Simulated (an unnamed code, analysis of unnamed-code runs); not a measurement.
# The substitutional impurity Cs_Sc in ScOF (P2_1/c) at charge −1, part 2 of 2

Aim: the structure, spin and electronic states of Cs_Sc in ScOF (P2_1/c) with charge −1. The model is a cell of 48 host atoms with 1 Sc taken out and 1 Cs put in.

unnamed code; plane-wave PAW DFT, PBEsol; relaxation and single points of a defect supercell at fixed charge in a uniform background.

So far: The starting structure; Geometry, PBEsol.

### 2. Geometry, PBEsol (continued)

Level of this step: plane-wave PAW DFT, PBEsol; relaxation of all atoms of a defect supercell at fixed charge in a uniform background (unnamed code).

Relaxation path:

| step | energy less that of the first step (eV) | largest force component (eV/Å) |
| --- | --- | --- |
| 1 | 0.0000 | 4.6611 |
| 2 | -4.6337 | 1.7174 |
| 3 | -6.2519 | 0.6378 |
| 4 | -6.5735 | 0.5122 |
| 5 | -6.8061 | 0.3342 |
| 6 | -6.9730 | 0.3650 |
| 7 | -7.1209 | 0.2971 |
| 8 | -7.2433 | 0.2182 |
| 9 | -7.2778 | 0.4970 |
| 10 | -7.3264 | 0.1674 |
| 11 | -7.3206 | 0.2760 |
| 12 | -7.3378 | 0.0500 |
| 13 | -7.3387 | 0.0220 |
| 14 | -7.3388 | 0.0152 |
| 15 | -7.3390 | 0.0048 |

Relaxation step 11 was tried and not accepted.

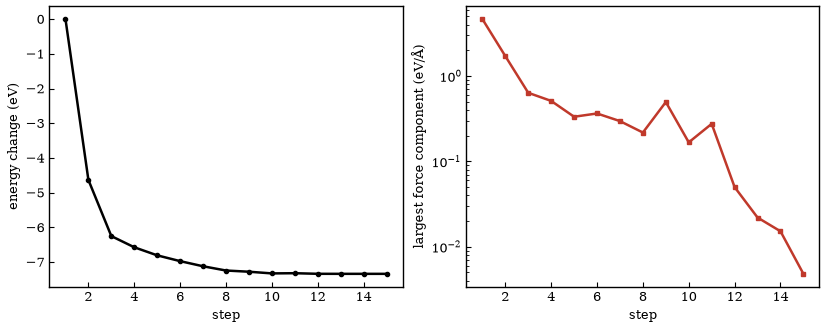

Energy and largest force along the relaxation.

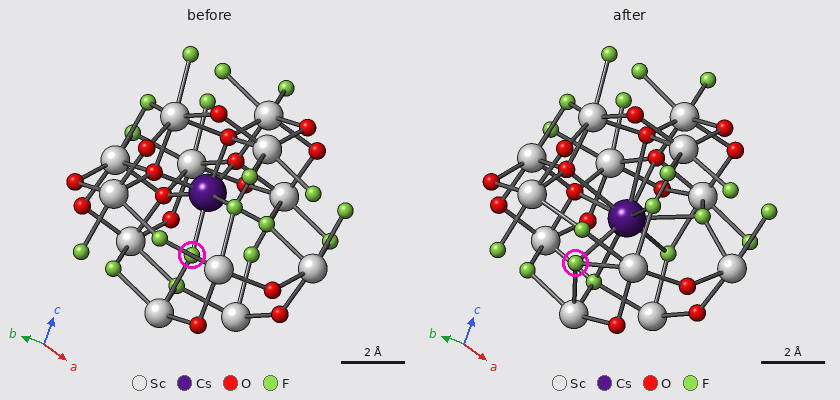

Before and after: the atoms that start within 5 Å of the centre. F33, which moves most, is ringed if it is among them.

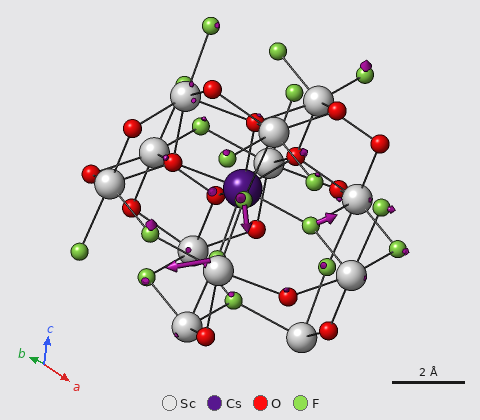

Displacements in the relaxation from the typed sites near the centre, scaled, the mean shift taken out; the longest in the cell stands for 1.33 Å.

The atoms that moved most (Å, from the sites as typed, ahead of the random displacement, the mean shift of all atoms taken out):

| atom | dx | dy | dz | length |
| --- | --- | --- | --- | --- |
| F33 | -0.065 | -1.089 | -0.754 | 1.326 |
| Cs12 | -0.787 | -0.163 | 0.235 | 0.838 |
| F39 | 0.062 | 0.660 | 0.016 | 0.663 |
| F45 | 0.165 | 0.243 | -0.364 | 0.467 |
| F43 | -0.031 | 0.065 | -0.352 | 0.360 |
| O28 | 0.194 | -0.155 | 0.200 | 0.319 |
| O20 | 0.102 | 0.142 | 0.203 | 0.268 |
| F35 | -0.103 | 0.214 | 0.022 | 0.239 |

The largest force component ends at 0.0048 eV/Å, within the tolerance of 0.01 eV/Å. The energy fell by 7.34 eV, counted from the randomly displaced start.

Neighbours of Cs12 at the end:

| atom | distance (Å) |
| --- | --- |
| F39 | 2.463 |
| O28 | 2.470 |
| F33 | 2.577 |
| F43 | 2.681 |
| O21 | 2.719 |
| O20 | 2.767 |
| F48 | 2.889 |
| O32 | 2.928 |

### 3. Single point

This run also reports how far each state near the gap is spread, and the spin density at the nuclei.

qm1_M1.point/input.yaml reads:

```yaml
crystal:
  checkpoint: "../qm1_M1.relax_smeared.run"
  host: checkpoint
total_charge: -1
basis:
  ecutwfc: 420
  xc_grid: 2
hamiltonian:
  xc: pbesol
kpoints:
  mp_grid: { grid: [1, 1, 1] }
magnetization:
  spin_polarized: true
  initial_magnetization: 1
  spin_locking: { lock_magnetization: hard }
scf:
  occupations: { method: fermi_dirac, width: 0.01 }
  max_iter: 60
output:
  forces: true
  eigenvalues: true
  charged_corrections:
    epsilon: [[3.33, 0.0, -0.09], [0.0, 4.06, 0.0], [-0.09, 0.0, 3.96]]
    static_epsilon: [[9.23, 0.0, -0.78], [0.0, 15.47, 0.0], [-0.78, 0.0, 14.34]]
    defect_position: [0.619877, 0.51003, 0.417661]
  eigenstates: { localisation: true }
  populations: true
  efg: {}
  band_densities: [{ bands: [v1, v1] }, { bands: [c1, c1] }]
  write_density: true
  write_potential: true
  volumetric_format: npy
checkpoint:
  read: "../qm1_M1.relax_smeared.run"
  write: "../qm1_M1.point.run"
  compress: false
  write_wavefunctions: false
  write_every: 100000
```

The run is started by

```sh
$ dft run input.yaml --threads 4 --pin off --max-ram 7536MiB --backend cpu --events-out ev --progress --plain --runs-dir out
```

Numbers of over 12 decimals in the logs are rounded to 6 here.

Output:

```text
[...]
crystal.checkpoint: the structure is that of <dir>, a `relax` run, at its step 15: its result, under pbesol at a charge of -1 e; 48 atoms read, 0 with a starting moment; crystal.structure_sha256 for this input is
Cs: output.efg is read without spin–orbit coupling, which moves field gradients at and beside such atoms by some per cent and up to a factor of two; PAW files take it under magnetization.noncollinear and magnetization.spin_orbit
[...]
Crystal: 48 atoms, lattice volume = 542.398 Å³
Basis set: ecut = 420 eV, 10587 PW (Γ), exchange–correlation on 128×120×128 points (8 copies of the dense FFT grid, shifted against one another)
Bands: 240, of which v1, the nominal top of the filled ones, is band 192 counted from 1 (191 counted from 0)
Symmetry: 1 space group operations
[...]
k-points: 1
[...]
Stability of the state it starts from, as read at its close in the collinear treatment: not read negative (Ritz values of 1 − χ₀K, real part plus size of imaginary part, from 1.1 to 1.3, by its mixing steps under no symmetry); [...]
Starting moments: Σ|m| = 1 μB on 48 of 48 sites; this step starts from the density that it was given
[...]
SCF iter   1: F=—  HF=-59114.648865 eV  |F-HF|=—  |Δ(HF+E_count)|=         —  Δρ=4.18e-7 (↑6.46e-8 ↓4.18e-7)  dr2=1.33e-9  dr2_m=2.31e-10  M=1.000 μB ∫|m|=1.151 μB  β_m=0.30  ethr=1.09e-12  ⟨swp⟩=7.0  Hψ=1244  notcnv=0
[...]
spin=Collinear: Resta preconditioning applied to the charge; magnetization (m = ρ↑ − ρ↓) channel mixes plain (no charge-response kernel on spin).
SCF iter   2: F=-59114.648865 eV  HF=-59114.648865 eV  |F-HF|=3.93e-9  |Δ(HF+E_count)|=  1.24e-10  Δρ=7.10e-7 (↑1.15e-7 ↓7.10e-7)  dr2=4.50e-9  dr2_m=4.90e-10  M=1.000 μB ∫|m|=1.151 μB  ethr=1.00e-12  ⟨swp⟩=7.0  Hψ=1815  notcnv=0
SCF 1 converged in 2 iterations: F = -59114.648865 eV  dr2 = 4.50e-9
[...]
SCF converged after 2 iterations
[...]
Magnetization: 1.0000 μB (192.0000 up, 191.0000 down)
Absolute magnetization: 1.1564 μB (∫|ρ↑−ρ↓|, with the PAW one-centre terms)
[...]
Per-site moments (μB) at R_I (Å): [(-0.00352422, 0.833863), (-0.000763668, 0.832329), (-0.00105443, 0.852792), [... 45 left out ...]
Free energy (F): -59114.648865 eV
[...]
Internal energy: -59114.648202 eV  (E = F + TS)
E sigma→0 (E₀):  -59114.648534 eV
Entropy (-TS):   -0.000663 eV (-0.014 meV/atom)
Fermi energy:    7.985398 (↑ 10.080361, ↓ 7.985398) eV
[...]
--- Forces (eV/Å), atoms counted from 1 ---
  atom   1  Sc    -0.00056820     0.00056869    -0.00089382
  atom   2  Sc    -0.00132476    -0.00005675    -0.00300258
  [... 9 atoms left out ...]
  atom  12  Cs     0.00016429    -0.00068773     0.00362172
  [... 3 atoms left out ...]
  atom  16  Sc    -0.00004664     0.00324133    -0.00291931
  [... 3 atoms left out ...]
  atom  20  O     -0.00176620    -0.00076310    -0.00043957
  atom  21  O      0.00232777    -0.00026068    -0.00017268
  [... 6 atoms left out ...]
  atom  28  O      0.00108701    -0.00009752    -0.00033124
  [... 3 atoms left out ...]
  atom  32  O     -0.00111939     0.00110657     0.00135974
  atom  33  F     -0.00023755     0.00034315    -0.00051754
  [... 5 atoms left out ...]
  atom  39  F     -0.00038230    -0.00002761     0.00006417
  [... 3 atoms left out ...]
  atom  43  F      0.00056225    -0.00101727    -0.00274539
  [... 5 atoms left out ...]
  max |Σ_I F_I| component: 9.03e-6 eV/Å
--- PAW observables at the nuclei: V_zz in 10²¹ V/m², potentials from the cell's mean, atoms counted from 1 ---
  atom   1  Sc V_zz =    -3.443706   η = 0.9406   by run symmetry: allowed
            electrostatic potential = -2369.609957 V   contact ρ = 48427.958250 e/Å³   contact ρ_s (e/Å³): all electrons -0.038629, valence -0.043849
  [... 20 lines on atoms farther from the defect left out ...]
  atom  12  Cs V_zz =   -16.625473   η = 0.9181   by run symmetry: allowed
[...]
atom  16  Sc V_zz =    +3.489495   η = 0.6603   by run symmetry: allowed
[...]
atom  20  O  V_zz =    -2.440570   η = 0.7288   by run symmetry: allowed
[...]
atom  21  O  V_zz =    +3.227944   η = 0.2547   by run symmetry: allowed
[...]
atom  28  O  V_zz =    +5.550911   η = 0.1542   by run symmetry: allowed
[...]
atom  32  O  V_zz =    +3.448813   η = 0.2271   by run symmetry: allowed
[...]
atom  33  F  V_zz =    -3.423746   η = 0.7302   by run symmetry: allowed
[...]
atom  39  F  V_zz =    +4.450779   η = 0.6887   by run symmetry: allowed
[...]
atom  43  F  V_zz =    +6.763900   η = 0.2920   by run symmetry: allowed
[...]
F Makov-Payne    = n/a  (the rows are of the electrons' constant alone; dft place-levels tells what screens the charge)
[...]
--- Band table (eV) ---
[...]
--- Löwdin populations: 48 sites ---
  site symbol       q [e]    m [muB]
     0     Sc      9.8198    -0.0095
     1     Sc      9.8541    -0.0021
  [... 9 atoms left out ...]
    11     Cs      7.9837     0.0610
  [... 3 atoms left out ...]
    15     Sc      9.8216    -0.0035
  [... 3 atoms left out ...]
    19      O      6.6961     0.0325
    20      O      6.6631     0.1253
  [... 6 atoms left out ...]
    27      O      6.6520     0.2667
  [... 3 atoms left out ...]
    31      O      6.6506     0.1607
    32      F      7.5293     0.0029
  [... 5 atoms left out ...]
    38      F      7.4916     0.0175
  [... 3 atoms left out ...]
    42      F      7.5061     0.0052
  [... 5 atoms left out ...]
  spilling = 0.003085 (of n_electrons = 383.000000)
--- Band densities, each state counted as filled ---
  window                                       electrons  max residual (eV)  cut levels
  bands: [v1, v1]                    1.000000 + 1.000000             4.7e-7           0
  bands: [c1, c1]                    1.000000 + 1.000000             2.9e-6           0
```

Elapsed: 14 s, on 4 threads of Arm Neoverse V1, shared host; peak memory 1.1 GiB.

States next to the filling edge at the first k-point, on the run's own zero (eigenstates.tsv). The participation number counts the atoms that a state is spread over, of 48; bands count from 0.

| spin | band | energy (eV) | occupation | participation | largest share on | share |
| --- | --- | --- | --- | --- | --- | --- |
| down | 185 | 7.397 | 1.00 | 16.7 | O22 | 0.10 |
| down | 186 | 7.482 | 1.00 | 12.2 | O19 | 0.16 |
| down | 187 | 7.547 | 1.00 | 16.1 | O17 | 0.13 |
| down | 188 | 7.624 | 1.00 | 17.3 | O22 | 0.10 |
| down | 189 | 7.807 | 1.00 | 11.8 | O21 | 0.19 |
| down | 190 | 7.933 | 0.99 | 6.4 | O20 | 0.31 |
| down | 191 | 8.038 | 0.01 | 9.8 | O28 | 0.22 |
| down | 192 | 12.337 | 0.00 | 16.3 | Sc2 | 0.14 |
| down | 193 | 12.391 | 0.00 | 15.2 | Sc2 | 0.16 |
| down | 194 | 12.516 | 0.00 | 22.0 | Sc13 | 0.10 |
| down | 195 | 12.610 | 0.00 | 19.5 | Sc10 | 0.10 |
| up | 186 | 7.450 | 1.00 | 11.2 | O19 | 0.19 |
| up | 187 | 7.497 | 1.00 | 15.3 | O31 | 0.12 |
| up | 188 | 7.574 | 1.00 | 17.1 | O22 | 0.10 |
| up | 189 | 7.611 | 1.00 | 15.8 | O25 | 0.11 |
| up | 190 | 7.708 | 1.00 | 11.5 | O21 | 0.17 |
| up | 191 | 7.829 | 1.00 | 5.6 | O20 | 0.36 |
| up | 192 | 12.332 | 0.00 | 16.4 | Sc2 | 0.14 |
| up | 193 | 12.387 | 0.00 | 15.4 | Sc2 | 0.16 |
| up | 194 | 12.514 | 0.00 | 21.9 | Sc13 | 0.10 |
| up | 195 | 12.607 | 0.00 | 19.6 | Sc10 | 0.10 |
| up | 196 | 12.659 | 0.00 | 19.2 | Sc3 | 0.11 |

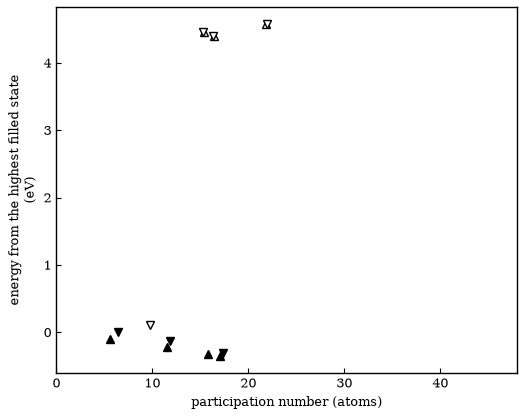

States next to the filling edge at the first k-point: energy against spread. Filled marks are occupied, open marks empty; triangles up and down are the spins.

Under PBEsol at the zone centre alone, the highest filled state is spin down, spread over 6 of 48 atoms, and the lowest empty one, 0.10 eV above it, is spin down, spread over 10 of 48 atoms.

Valence electrons by atom (Löwdin), nearest atoms first, with the excess over far atoms of the same element, which can also hold differences between inequivalent host sites (the log counts sites from 0):

| atom | distance from the centre (Å) | electrons | excess |
| --- | --- | --- | --- |
| Cs12 | 0.84 | 7.984 | - |
| O32 | 2.17 | 6.651 | -0.015 |
| O21 | 2.22 | 6.663 | -0.002 |
| O28 | 2.35 | 6.652 | -0.013 |
| O20 | 2.39 | 6.696 | 0.031 |
| F43 | 2.60 | 7.506 | 0.030 |
| F39 | 2.67 | 7.492 | 0.016 |
| F33 | 3.03 | 7.529 | 0.053 |

The largest moments in the atoms' spheres: O28 0.23, O32 0.13, O21 0.11, O18 0.09, O30 0.06, O23 0.06 μB.

Contact couplings A = (2/3) μ0 ge μB gN μN ρs / (2S h), for each element's most abundant magnetic isotope:

| atom | isotope | distance from the centre (Å) | contact spin density (e/Å³) | A (MHz) |
| --- | --- | --- | --- | --- |
| Cs12 | 133Cs | 0.84 | 0.769 | 67.2 |
| F39 | 19F | 2.67 | 0.0286 | 17.8 |
| Sc14 | 45Sc | 3.27 | -0.0794 | -12.8 |
| F43 | 19F | 2.60 | 0.0159 | 9.9 |
| O28 | 17O | 2.35 | 0.105 | -9.4 |
| F47 | 19F | 4.17 | 0.0147 | 9.2 |
| Sc10 | 45Sc | 5.11 | -0.0439 | -7.1 |
| Sc16 | 45Sc | 3.17 | -0.0409 | -6.6 |
| Sc8 | 45Sc | 3.96 | -0.0404 | -6.5 |
| Sc1 | 45Sc | 3.14 | -0.0386 | -6.2 |

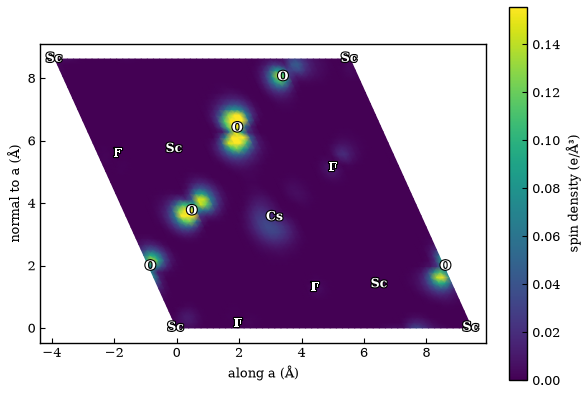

Spin density in the ac plane at fractional y = 0.510, through the centre, with atoms of Sc and Cs and O and F within 0.45 Å of it.

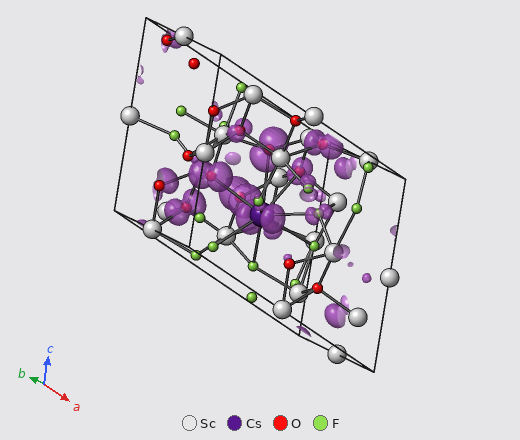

Surface of spin density = 0.014 e/Å³, which holds about 70 % of the integral of its size. Bonds to atoms that aren't drawn are left out.

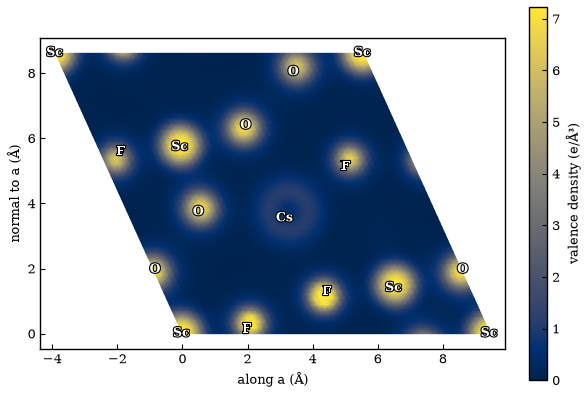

Valence density in the ac plane at fractional y = 0.510, through the centre, with atoms of Sc and Cs and O and F within 0.45 Å of it. It is the smooth field of the valence electrons, not physical close to the nuclei.

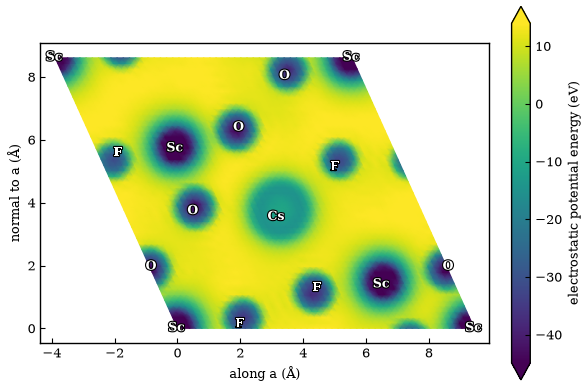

Electrostatic potential energy in the ac plane at fractional y = 0.510, through the centre, with atoms of Sc and Cs and O and F within 0.45 Å of it. With pseudopotentials it is smooth inside the atoms' cores, unlike the true potential.

### 4. What came out

| Item | Value |
| --- | --- |
| charge | −1 |
| total moment | 1.00 μB, locked in the input |
| energy gained in the first finished relaxation of this state as set up | 7.34 eV, from the randomly displaced start |
| largest displacement from the ideal sites | 1.33 Å |
| neighbours of Cs12 | F 2.46, O 2.47, F 2.58, F 2.68, O 2.72, O 2.77 Å |
| move of Cs12 off its site | 0.84 Å |
| highest filled state at the first k-point | spin down, spread over 6 of 48 atoms |
| lowest empty state at the first k-point | 0.10 eV above it, spin down, spread over 10 of 48 atoms |
| largest moment in an atom's sphere | 0.23 μB on O28 |
| largest contact hyperfine coupling | 67 MHz (133Cs, Cs12) |

In words: At charge −1 the cell relaxes by 7.34 eV from its start (a figure that depends in part on that start) in its first finished relaxation; after the last one (PBEsol) atoms stand up to 1.33 Å from the ideal sites; at the first k-point the highest filled state is spread over 6 of 48 atoms and the lowest empty one lies 0.10 eV above it. The energy fell by 7.339 eV from the randomly displaced start; against the sites as typed, F33 ends farthest off, by 1.33 Å, once the mean shift is taken out. Cs12 ends 0.84 Å from where it was put, so the defect's name tells the start alone. Limits: sampling at the zone centre alone can move energies of charged and open-shell states by tenths of an eV or more in cells of this size; the images are only 8.4 Å apart; PBEsol makes the gap too small and tends to spread out bound carriers; spin–orbit coupling, which can matter with heavy atoms, is left out.

[Logs are printed without paths, hosts, clocks, repeated set-up lines and the standing remarks that a program may print on its own settings, such as how far it seeks lower states.]

[Hosts, paths, dates, database ids (printed as entryN), source tags and the programs' standing remarks are cut or masked in the printed files.]

[A defect's name tells the site on which it was built; relaxed atoms can leave that site.]

[For some hosts the program warned that the k-mesh of the response run may be too coarse for force constants and the static dielectric constant; such warnings are not shown here.]
